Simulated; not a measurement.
# KSi3: one candidate of a structure search

Aim: relax a trial structure of KSi3 and see where it ends.

Method: DFT PBE, scalar-relativistic, plane waves, PAW.

### 1 The system as given

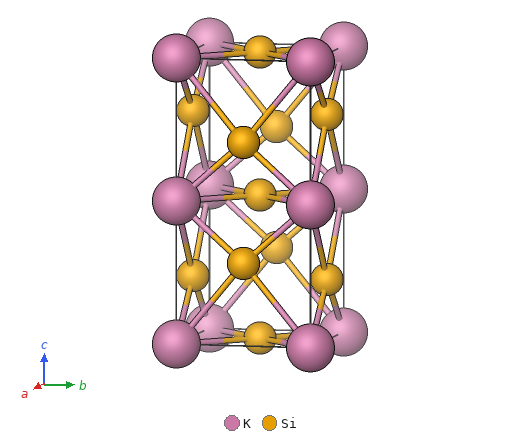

The starting structure, seen slightly off an axis (potassium pink, silicon amber). Atoms on the faces are drawn again on the opposite ones.

Structure file:

```
CELL_PARAMETERS angstrom
4.21739 0.00000 0.00000
0.00000 4.21739 0.00000
0.00000 0.00000 8.79891
ATOMIC_POSITIONS crystal
K 0.00000 0.00000 0.00000
K 0.00000 0.00000 0.50000
Si 0.50000 0.50000 0.00000
Si 0.50000 0.50000 0.50000
Si 0.50000 0.00000 0.21143
Si 0.50000 0.00000 0.78857
Si 0.00000 0.50000 0.28857
Si 0.00000 0.50000 0.71143
```

The cell is invented: YPt3 type (Pm-3m) distorted into a subgroup (P4_2/mmc, No. 131). Lengths come from tabulated atomic sizes and are only a guess.

### 2 The guess as it stands, on a coarse mesh

Contents of input.yaml:

```yaml
crystal:
  lattice:
    - [4.21739292, 0.0, 0.0]
    - [0.0, 4.21739292, 0.0]
    - [0.0, 0.0, 8.79891229]
  atoms:
    - { symbol: K, position: [0.0, 0.0, 0.0] }
    - { symbol: K, position: [0.0, 0.0, 0.5] }
    - { symbol: Si, position: [0.5, 0.5, 0.0] }
    - { symbol: Si, position: [0.5, 0.5, 0.5] }
    - { symbol: Si, position: [0.5, 0.0, 0.2114313] }
    - { symbol: Si, position: [0.5, 0.0, 0.7885687] }
    - { symbol: Si, position: [0.0, 0.5, 0.2885687] }
    - { symbol: Si, position: [0.0, 0.5, 0.7114313] }
basis:
  ecutwfc: 420
kpoints:
  mp_grid: { grid: [4, 4, 2] }
hamiltonian:
  xc: pbe
scf:
  occupations: { method: gaussian, width: 0.1 }
  lower_state_search: "off"
output:
  forces: true
  stress: true
  eigenvalues: true
```

On the command line:

```sh
$ dft run input.yaml --threads 1 --pin off --max-ram 2048MiB --backend cpu --events-out ev --progress --plain --runs-dir out
```

The program printed (excerpt; [...] marks lines left out):

```text
[...]
SCF converged after 6 iterations
Free energy (F): -6883.359988 eV
[...]
E sigma→0 (E₀):  -6883.346172 eV
Entropy (-TS):   -0.027633 eV (-3.454 meV/atom)
Fermi energy:    7.601015 eV
[...]
--- Forces (eV/Å), atoms counted from 1 ---
  atom   1  K      0.00000000    -0.00000000     0.00000000
  atom   2  K     -0.00000000     0.00000000     0.00000000
  atom   3  Si    -0.00000000    -0.00000000     0.00000000
  atom   4  Si     0.00000000     0.00000000     0.00000000
  atom   5  Si     0.00000000     0.00000000     1.56642479
  atom   6  Si     0.00000000     0.00000000    -1.56642479
  atom   7  Si     0.00000000     0.00000000    -1.56642479
  atom   8  Si     0.00000000     0.00000000     1.56642479
[...]
--- Stress (GPa, compression-positive) ---
        2.672481       0.000000       0.000000
        0.000000       2.672481       0.000000
        0.000000       0.000000       0.150135
  P = ⅓ Tr σ = 1.8317 GPa (18.317 kbar)
--- Band table (eV; the first three rows and the last of 12) ---
  k-point 0: bands = ["-22.0708", "-22.0635", "-6.2010", "-5.9314", "-5.9314", "-5.8414", "-5.6621", "-5.6621", "-3.0527", "-1.0925", "-0.9172", "2.8025", "3.3243", "3.5062", "5.2759", "5.2759", "5.7016", "5.7016", "5.8156", "6.5596", "7.7810", "7.7810", "8.4938", "9.3846", "10.0728", [...]
[...]
```

Run time: 3.5 s. Hardware: 1 thread of Arm Neoverse V2, shared host; peak memory 0.43 GiB.

From the probe: pressure 1.8 GPa, largest force 1.57 eV/Å, gap on this mesh none (metal). A cheap, loose relaxation comes first.

### 3 Coarse relaxation

Edit input.yaml of step 2 so:

```diff
@@ -27 +27,6 @@
   eigenvalues: true
+relax:
+  adjacent_minimum: "off"
+  f_tol: 0.04
+  max_steps: 70
+  cell: { stress_tol: 0.4 }
```

On the command line:

```sh
$ dft run input.yaml --threads 1 --pin off --max-ram 2048MiB --backend cpu --events-out ev --progress --plain --runs-dir out
```

The program printed:

```text
Warning: RAYON_NUM_THREADS=1 ignored (pool sized by the plan → 1); use --threads N
Engine: dft, aarch64-unknown-linux-gnu
Pseudopotentials: kind: paw
Pseudopotential: K, paw, valence charge 9, recommended cutoff 420 eV (normal), K.paw
Pseudopotential: Si, paw, valence charge 4, recommended cutoff 420 eV (normal), Si.paw
Functional definition: PBE
  parameter kappa = 0.804
  parameter beta = 0.06672455060314922
  exchange = pbe_x(kappa = kappa, mu = beta*pi^2/3)
  correlation = pbe_c(beta = beta)
Crystal: 8 atoms, lattice volume = 156.501 Å³
Basis set: ecut = 420 eV, 3033 PW (Γ), exchange–correlation on 60×60×120 points (8 copies of the dense FFT grid, shifted against one another)
Bands: 29, of which v1, the nominal top of the filled ones, is band 21 counted from 1 (20 counted from 0)
Symmetry: 16 space group operations
Space group: P42/mmc (ITA 131), of the structure as read, at distance tolerance 5.4e-5 Å
k-points: 12 of 32
Non-local potential: K, projectors of the file, l = 0: 3, l = 1: 2, l = 2: 2
Non-local potential: Si, projectors of the file, l = 0: 2, l = 1: 2, l = 2: 2
PAW form: soft (Blöchl's): semilocal exchange-correlation on the pseudo side does not see the compensation charge
PAW one-centre angular grid: K, 110 points (default); XC on 64 Gauss nodes
PAW one-centre angular grid: Si, 110 points (default); XC on 64 Gauss nodes
Initial density: superposition of atomic densities (neutral atoms: chi_scale 0, normalization atom), corrected by the library's trained network
Initial wavefunctions: pseudopotential atomic-orbital guess
Functional: x = pbe(κ = 0.804, μ = 0.2195149727645171), c = pbe(β = 0.06672455060314922)
SCF iter   1: F=—  HF=-6883.363449 eV  |F-HF|=—  |Δ(HF+E_count)|=         —  Δρ=2.75e-3  dr2=1.60e-2  ethr=1.77e-3  ⟨swp⟩=7.2  Hψ=1821  notcnv=0
preconditioner: auto → Kerker (q_TF=auto, 2.191 Å⁻¹)  [metal: Δε(μ)=0.070 eV  Ē_g=9.272 eV  σ=0.100 eV  W_gap=0.37  n_scr=30 (ndim 8)  ℏωp=18.3 eV  f_vac=0.000  D(μ)=5.50/eV (n_scr^D=38)]
SCF iter   2: F=—  HF=-6883.361015 eV  |F-HF|=—  |Δ(HF+E_count)|=   2.43e-3  Δρ=1.66e-3  dr2=5.98e-3  ethr=3.80e-5  ⟨swp⟩=1.2  Hψ=452  notcnv=0  defer=1
SCF iter   3: F=—  HF=-6883.359942 eV  |F-HF|=—  |Δ(HF+E_count)|=   1.07e-3  Δρ=1.58e-4  dr2=6.78e-5  ethr=1.42e-5  ⟨swp⟩=2.0  Hψ=443  notcnv=0  defer=1
SCF iter   4: F=—  HF=-6883.359987 eV  |F-HF|=—  |Δ(HF+E_count)|=   4.52e-5  Δρ=7.35e-5  dr2=1.08e-5  ethr=1.61e-7  ⟨swp⟩=2.7  Hψ=537  notcnv=0  defer=1
SCF iter   5: F=—  HF=-6883.359988 eV  |F-HF|=—  |Δ(HF+E_count)|=   9.84e-7  Δρ=1.15e-5  dr2=2.16e-7  ethr=2.58e-8  ⟨swp⟩=2.3  Hψ=510  notcnv=0  defer=1
SCF iter   6: F=-6883.359988 eV  HF=-6883.359988 eV  |F-HF|=5.70e-9  |Δ(HF+E_count)|=   1.36e-7  Δρ=3.26e-6  dr2=1.58e-8  ethr=2.38e-10  ⟨swp⟩=8.7  Hψ=1745  notcnv=0
SCF 1 converged in 6 iterations: F = -6883.359988 eV  dr2 = 1.58e-8
relax step   1: F+E_penalty+E_count = -6883.35998798 eV  Δ(F+E_penalty+E_count) = +0.000e0 eV  max|allowed force component| = 1.566e0 eV/Å  Δτ_max = 0.0000 Å  P = +1.832 GPa  Ω = 156.501 Å³  (6 SCF iters, dr2 threshold 1.00e-7 eV, accepted)
Crystal: 8 atoms, lattice volume = 156.013 Å³
Basis set: ecut = 420 eV, 3045 PW (Γ), exchange–correlation on 60×60×120 points (8 copies of the dense FFT grid, shifted against one another)
Initial density: handed on by an earlier stage of this run
Initial wavefunctions: those handed on with the density
iter 1 solved again at ethr=2.20e-4 eV; its pass at ethr=3.10e-3 eV (dr2=9.25e-2 eV) is discarded
SCF iter   1: F=—  HF=-6884.301378 eV  |F-HF|=—  |Δ(HF+E_count)|=         —  Δρ=5.16e-3  dr2=8.71e-2  ethr=2.20e-4  ⟨swp⟩=1.1  Hψ=2041  notcnv=0
preconditioner: auto → Resta (q_TF=auto, 2.192 Å⁻¹)  ε∞=4.9  [insulator: Δε(μ)=0.102 eV  Ē_g=9.315 eV  σ=0.100 eV  W_gap=0.53  n_scr=30 (ndim 8)  ℏωp=18.3 eV  f_vac=0.000  D(μ)=4.51/eV (n_scr^D=38)  ε∞_Penn≈4.9]
SCF iter   2: F=—  HF=-6884.288191 eV  |F-HF|=—  |Δ(HF+E_count)|=   1.32e-2  Δρ=2.79e-3  dr2=2.24e-2  ethr=2.07e-4  ⟨swp⟩=1.0  Hψ=348  notcnv=0
preconditioner: auto → Kerker (q_TF=auto, 2.192 Å⁻¹)  [metal: Δε(μ)=0.064 eV  Ē_g=9.309 eV  σ=0.100 eV  W_gap=0.34  n_scr=30 (ndim 8)  ℏωp=18.3 eV  f_vac=0.000  D(μ)=4.88/eV (n_scr^D=38)]
SCF iter   3: F=—  HF=-6884.283972 eV  |F-HF|=—  |Δ(HF+E_count)|=   4.22e-3  Δρ=3.79e-4  dr2=2.80e-4  ethr=5.34e-5  ⟨swp⟩=2.0  Hψ=435  notcnv=0
SCF iter   4: F=—  HF=-6884.284075 eV  |F-HF|=—  |Δ(HF+E_count)|=   1.03e-4  Δρ=7.25e-5  dr2=1.03e-5  ethr=6.67e-7  ⟨swp⟩=2.1  Hψ=506  notcnv=0
SCF iter   5: F=—  HF=-6884.284074 eV  |F-HF|=—  |Δ(HF+E_count)|=   5.71e-7  Δρ=2.41e-5  dr2=1.26e-6  ethr=2.46e-8  ⟨swp⟩=2.6  Hψ=572  notcnv=0
SCF iter   6: F=-6884.284074 eV  HF=-6884.284074 eV  |F-HF|=5.10e-10  |Δ(HF+E_count)|=   1.16e-7  Δρ=3.95e-6  dr2=3.36e-8  ethr=1.90e-9  ⟨swp⟩=7.1  Hψ=1525  notcnv=0
the search or the solves at the SCF's close seem to have found levels that the self-consistency loop had missed (the run counts 1). By its estimate they hold under 1e-12 electrons; where the run keeps them, the occupations were computed again with them
SCF 2 converged in 6 iterations: F = -6884.284074 eV  dr2 = 3.36e-8
relax step   2: F+E_penalty+E_count = -6884.28407442 eV  Δ(F+E_penalty+E_count) = -9.241e-1 eV  max|allowed force component| = 7.243e-1 eV/Å  Δτ_max = 0.1948 Å  P = +0.442 GPa  Ω = 156.013 Å³  energy of the carried Pulay correction = +4.822e-5 eV  (6 SCF iters, dr2 threshold 8.00e-7 eV, accepted)
Crystal: 8 atoms, lattice volume = 153.342 Å³
Basis set: ecut = 420 eV, 2981 PW (Γ), exchange–correlation on 60×60×120 points (8 copies of the dense FFT grid, shifted against one another)
iter 1 solved again at ethr=6.04e-5 eV; its pass at ethr=3.10e-3 eV (dr2=2.54e-2 eV) is discarded
SCF iter   1: F=—  HF=-6884.484511 eV  |F-HF|=—  |Δ(HF+E_count)|=         —  Δρ=3.54e-3  dr2=2.51e-2  ethr=6.04e-5  ⟨swp⟩=1.8  Hψ=2178  notcnv=0
preconditioner: auto → Kerker (q_TF=auto, 2.199 Å⁻¹)  [metal: Δε(μ)=0.054 eV  Ē_g=9.369 eV  σ=0.100 eV  W_gap=0.29  n_scr=28 (ndim 8)  ℏωp=18.5 eV  f_vac=0.000  D(μ)=4.82/eV (n_scr^D=38)]
SCF iter   2: F=—  HF=-6884.481612 eV  |F-HF|=—  |Δ(HF+E_count)|=   2.90e-3  Δρ=2.13e-3  dr2=8.15e-3  ethr=5.97e-5  ⟨swp⟩=1.0  Hψ=348  notcnv=0
SCF iter   3: F=—  HF=-6884.480152 eV  |F-HF|=—  |Δ(HF+E_count)|=   1.46e-3  Δρ=3.22e-4  dr2=2.90e-4  ethr=1.94e-5  ⟨swp⟩=1.5  Hψ=391  notcnv=0
SCF iter   4: F=—  HF=-6884.480205 eV  |F-HF|=—  |Δ(HF+E_count)|=   5.31e-5  Δρ=1.13e-4  dr2=2.46e-5  ethr=6.91e-7  ⟨swp⟩=2.2  Hψ=469  notcnv=0
SCF iter   5: F=-6884.480207 eV  HF=-6884.480207 eV  |F-HF|=1.64e-7  |Δ(HF+E_count)|=   1.85e-6  Δρ=1.66e-5  dr2=5.20e-7  ethr=1.90e-9  ⟨swp⟩=6.2  Hψ=1884  notcnv=0
SCF 3 converged in 5 iterations: F = -6884.480207 eV  dr2 = 5.20e-7
relax step   3: F+E_penalty+E_count = -6884.48020713 eV  Δ(F+E_penalty+E_count) = -1.961e-1 eV  max|allowed force component| = 1.364e-1 eV/Å  Δτ_max = 0.1708 Å  P = +1.043 GPa  Ω = 153.342 Å³  energy of the carried Pulay correction = +3.147e-4 eV  (5 SCF iters, dr2 threshold 8.00e-7 eV, accepted)
Crystal: 8 atoms, lattice volume = 156.536 Å³
Basis set: ecut = 420 eV, 3053 PW (Γ), exchange–correlation on 60×60×120 points (8 copies of the dense FFT grid, shifted against one another)
iter 1 solved again at ethr=2.79e-6 eV; its pass at ethr=3.10e-3 eV (dr2=1.17e-3 eV) is discarded
SCF iter   1: F=—  HF=-6884.500123 eV  |F-HF|=—  |Δ(HF+E_count)|=         —  Δρ=7.90e-4  dr2=1.15e-3  ethr=2.79e-6  ⟨swp⟩=2.4  Hψ=2112  notcnv=0
preconditioner: auto → Kerker (q_TF=auto, 2.191 Å⁻¹)  [metal: Δε(μ)=0.009 eV  Ē_g=9.301 eV  σ=0.100 eV  W_gap=0.05  n_scr=28 (ndim 8)  ℏωp=18.3 eV  f_vac=0.000  D(μ)=5.64/eV (n_scr^D=46)]
SCF iter   2: F=—  HF=-6884.499985 eV  |F-HF|=—  |Δ(HF+E_count)|=   1.38e-4  Δρ=4.84e-4  dr2=4.56e-4  ethr=2.74e-6  ⟨swp⟩=1.0  Hψ=348  notcnv=0
SCF iter   3: F=—  HF=-6884.500011 eV  |F-HF|=—  |Δ(HF+E_count)|=   2.52e-5  Δρ=5.49e-5  dr2=6.10e-6  ethr=1.09e-6  ⟨swp⟩=2.8  Hψ=513  notcnv=0
SCF iter   4: F=—  HF=-6884.500011 eV  |F-HF|=—  |Δ(HF+E_count)|=   4.57e-7  Δρ=2.01e-5  dr2=1.00e-6  ethr=1.90e-9  ⟨swp⟩=6.8  Hψ=1573  notcnv=0
SCF iter   5: F=-6884.500011 eV  HF=-6884.500011 eV  |F-HF|=6.08e-9  |Δ(HF+E_count)|=   4.73e-8  Δρ=3.62e-6  dr2=2.06e-8  ethr=1.90e-9  ⟨swp⟩=4.0  Hψ=1008  notcnv=0
SCF 4 converged in 5 iterations: F = -6884.500011 eV  dr2 = 2.06e-8
relax step   4: F+E_penalty+E_count = -6884.50001114 eV  Δ(F+E_penalty+E_count) = -1.980e-2 eV  max|allowed force component| = 1.889e-3 eV/Å  Δτ_max = 0.0259 Å  P = -0.045 GPa  Ω = 156.536 Å³  energy of the carried Pulay correction = -3.480e-6 eV  (5 SCF iters, dr2 threshold 8.00e-7 eV, accepted)
Initial wavefunctions: pseudopotential atomic-orbital guess (no wavefunctions were taken with the density)
iter 1 solved again at ethr=9.58e-9 eV; its pass at ethr=3.10e-3 eV (dr2=4.02e-6 eV) is discarded
SCF iter   1: F=—  HF=-6884.499945 eV  |F-HF|=—  |Δ(HF+E_count)|=         —  Δρ=1.68e-5  dr2=5.48e-8  ethr=9.58e-9  ⟨swp⟩=3.7  Hψ=2731  notcnv=0
preconditioner: auto → Kerker (q_TF=auto, 2.191 Å⁻¹)  [metal: Δε(μ)=0.015 eV  Ē_g=9.303 eV  σ=0.100 eV  W_gap=0.08  n_scr=28 (ndim 8)  ℏωp=18.3 eV  f_vac=0.000  D(μ)=5.60/eV (n_scr^D=46)]
SCF iter   2: F=—  HF=-6884.500059 eV  |F-HF|=—  |Δ(HF+E_count)|=   1.15e-4  Δρ=8.96e-6  dr2=1.88e-8  ethr=1.30e-10  ⟨swp⟩=2.3  Hψ=574  notcnv=0
SCF iter   3: F=-6884.500060 eV  HF=-6884.500060 eV  |F-HF|=3.98e-10  |Δ(HF+E_count)|=   2.71e-7  Δρ=7.65e-7  dr2=8.79e-10  ethr=1.22e-11  ⟨swp⟩=6.1  Hψ=1728  notcnv=0
SCF 5 converged in 3 iterations: F = -6884.500060 eV  dr2 = 8.79e-10
relax step   5: F+E_penalty+E_count = -6884.50005975 eV  Δ(F+E_penalty+E_count) = -4.861e-5 eV  max|allowed force component| = 1.886e-3 eV/Å  Δτ_max = 0.0000 Å  P = -0.049 GPa  Ω = 156.536 Å³  stress off target by 1.16e-1 GPa  SCF on the basis re-selected at this cell (its energy is not comparable with the rows above)  (3 SCF iters)
basis re-selected at this cell: Δ(F+E_penalty+E_count) = -4.861e-5 eV, ΔP = -0.003 GPa vs the last step (what re-selecting the basis moved, of the pressure what is left beyond the Pulay correction that the steps carried, after the strain that the cell walked since its last selection, with what the two solves' SCF thresholds leave and, on support functions, any second-order correction that the steps lacked; it is no measure of the basis error at this ecutwfc). This SCF's stress stands 1.16e-1 GPa from its target on what of the cell is left free (relax.cell.stress_tol is 4.00e-1 GPa) and its largest allowed force component is 1.89e-3 eV/Å (relax.f_tol is 4.00e-2 eV/Å): within both
SCF converged after 3 iterations
Free energy (F): -6884.500060 eV
Harris-Foulkes:  -6884.500060 eV  (|F-HF|=3.98e-10)
Internal energy: -6884.472042 eV  (E = F + TS)
E sigma→0 (E₀):  -6884.486051 eV
Entropy (-TS):   -0.028018 eV (-3.502 meV/atom)
Fermi energy:    7.581000 eV
--- Per-component energies (eV) ---
  E_band       = -69.868048
  E_kinetic    = 740.203970
  E_local      = -1137.366520  (includes V_loc(G=0)·N_el)
  E_nonlocal   = 180.044353
  E_hartree    = 411.431441
  E_xc         = -598.862797
  E_vxc        = -606.671665  (∫ρ·V_xc dr)
  E_paw        = -4635.988469  (= ΣΔE_a)
  E_vpaw       = -68.941400  (= ΣTr[D̂ρ^β])
  E_aug_tail   = 0.000037  (compensation charges beyond the density's cutoff)
  E_ewald      = -1843.934056
  E_smearing   = -0.028018  (= −TS)
  E_closure    = -0.000000  (closes the sum)
  Σ components = -6884.500060   (vs F -6884.500060, Δ=0.00e0)
--- Forces (eV/Å), atoms counted from 1 ---
  atom   1  K      0.00000000     0.00000000     0.00000000
  atom   2  K      0.00000000     0.00000000     0.00000000
  atom   3  Si     0.00000000     0.00000000     0.00000000
  atom   4  Si     0.00000000    -0.00000000     0.00000000
  atom   5  Si     0.00000000     0.00000000    -0.00188560
  atom   6  Si     0.00000000     0.00000000     0.00188560
  atom   7  Si    -0.00000000     0.00000000     0.00188560
  atom   8  Si     0.00000000     0.00000000    -0.00188560
  max |Σ_I F_I| component: 2.17e-19 eV/Å
--- Stress (GPa, compression-positive) ---
       -0.115648       0.000000       0.000000
        0.000000      -0.115648       0.000000
        0.000000       0.000000       0.085530
  P = ⅓ Tr σ = -0.0486 GPa (-0.486 kbar)
--- Band table (eV; the first three rows and the last of 12) ---
  k-point 0: bands = ["-21.9345", "-21.9242", "-6.0888", "-5.6561", "-5.6561", "-5.6542", "-5.6186", "-5.6186", "-3.0224", "-1.1291", "-0.4076", "2.9850", "3.0218", "3.7807", "5.1679", "5.1679", "5.1924", "5.4973", "5.4973", "6.8519", "7.9581", "7.9581", "8.6027", "9.3733", "10.0531", "10.0531", "10.0532", "10.2938", "11.6840"]
  k-point 1: bands = ["-21.9294", "-21.9294", "-5.8923", "-5.8923", "-5.6376", "-5.6376", "-5.6373", "-5.6373", "-2.3766", "-2.3766", "1.3823", "1.3823", "3.3126", "3.3126", "5.3146", "5.3146", "5.3151", "5.3151", "6.6678", "6.6678", "8.1424", "8.1424", "8.7334", "8.7334", "8.7348", "8.7348", "11.2437", "11.2437", "12.0808"]
  k-point 2: bands = ["-21.9295", "-21.9197", "-6.0128", "-5.8920", "-5.7808", "-5.6378", "-5.6360", "-5.6031", "-2.3796", "-0.8894", "0.1104", "1.3628", "2.0893", "3.3371", "5.1751", "5.3110", "5.3368", "5.9589", "6.6307", "6.6528", "7.5727", "8.1519", "8.3640", "8.7333", "8.7443", "9.5086", "9.5638", "11.2281", "11.3093"]
  k-point 11: bands = ["-21.9111", "-21.9111", "-5.8784", "-5.8784", "-5.8779", "-5.8779", "-5.7093", "-5.7093", "-0.0025", "-0.0025", "0.7787", "0.7787", "0.7788", "0.7788", "4.2464", "4.2464", "4.4220", "4.4220", "5.8026", "5.8026", "5.8033", "5.8033", "11.1922", "11.1922", "11.4963", "11.4963", "11.4983", "11.4983", "12.5331"]
--- Relaxed structure (4 steps of the walk, 4 accepted, 1 SCFs on fresh bases) ---
  F+E_penalty+E_count = -6884.50005975 eV   max|allowed force component| = 1.886e-3 eV/Å   (the final SCF, on the basis selected at the relaxed cell)
  cell:  # Å, volume = 156.5363 Å³
    - [4.281601502650648, 4.52168286354444e-34, 0.0]
    - [4.52168286354444e-34, 4.281601502650648, 0.0]
    - [0.0, 0.0, 8.538912193568391]
  atoms:
    - { symbol: K, position: [-1.7838422902418681e-37, 5.797487443286072e-37, -3.9430407277688803e-19] }
    - { symbol: K, position: [-4.299059919482902e-35, -5.128546584445371e-36, 0.5] }
    - { symbol: Si, position: [0.5, 0.5, -3.9430407277688803e-19] }
    - { symbol: Si, position: [0.5, 0.5, 0.5] }
    - { symbol: Si, position: [0.5, -1.9176304620100238e-36, 0.25004283417182155] }
    - { symbol: Si, position: [0.5, -2.274398920058397e-36, 0.7499571658281784] }
    - { symbol: Si, position: [1.8373575589491233e-35, 0.5, 0.24995716582817856] }
    - { symbol: Si, position: [1.6232964841200995e-35, 0.5, 0.7500428341718217] }
```

It took 19 s on 1 thread of Arm Neoverse V2, shared host; peak memory 0.45 GiB.

Relaxation path:

```csv
step,energy from step 1 (eV/cell),largest force component (eV/Å),pressure (GPa),volume (Å³)
1,0.0000,1.5664,1.83,156.50
2,-0.9241,0.7243,0.44,156.01
3,-1.1202,0.1364,1.04,153.34
4,-1.1400,0.0019,-0.05,156.54
5,-1.1401,0.0019,-0.05,156.54
```

Step 1 is the start. Step 5 repeats the geometry before it on a plane-wave basis chosen anew for that cell, so its energy need not be comparable with the rows above.

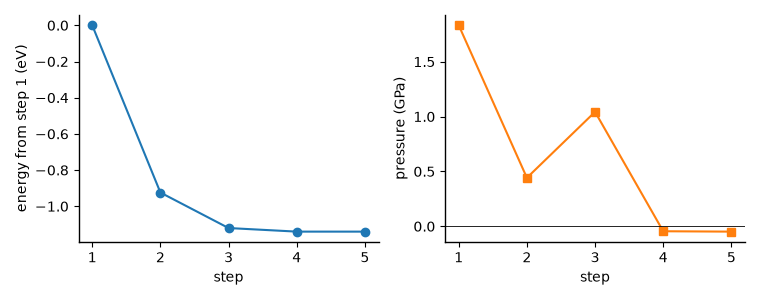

Energy and pressure along the relaxation.

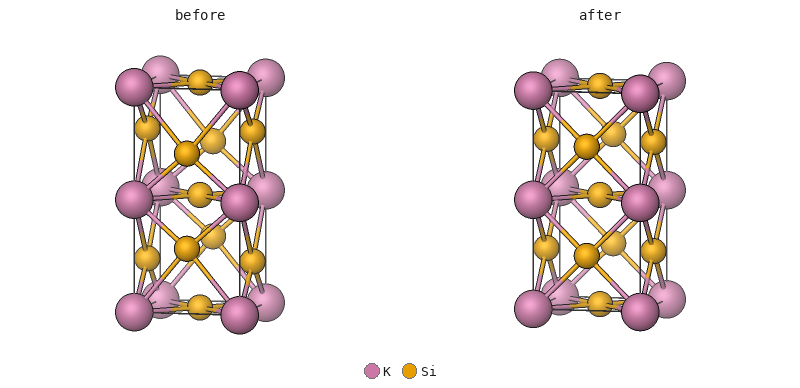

Before and after, at one scale.

|  | before | after | change |
| --- | --- | --- | --- |
| a (Å) | 4.217 | 4.282 | +1.5 % |
| b (Å) | 4.217 | 4.282 | +1.5 % |
| c (Å) | 8.799 | 8.539 | -3.0 % |
| volume (Å³/atom) | 19.56 | 19.57 | 0.0 % |
| shortest distance (Å) | 2.812 | 3.023 | +7.5 % |
| space group (0.01 Å) | P4_2/mmc | P4/mmm | changed |

[end of part 1 of 2]
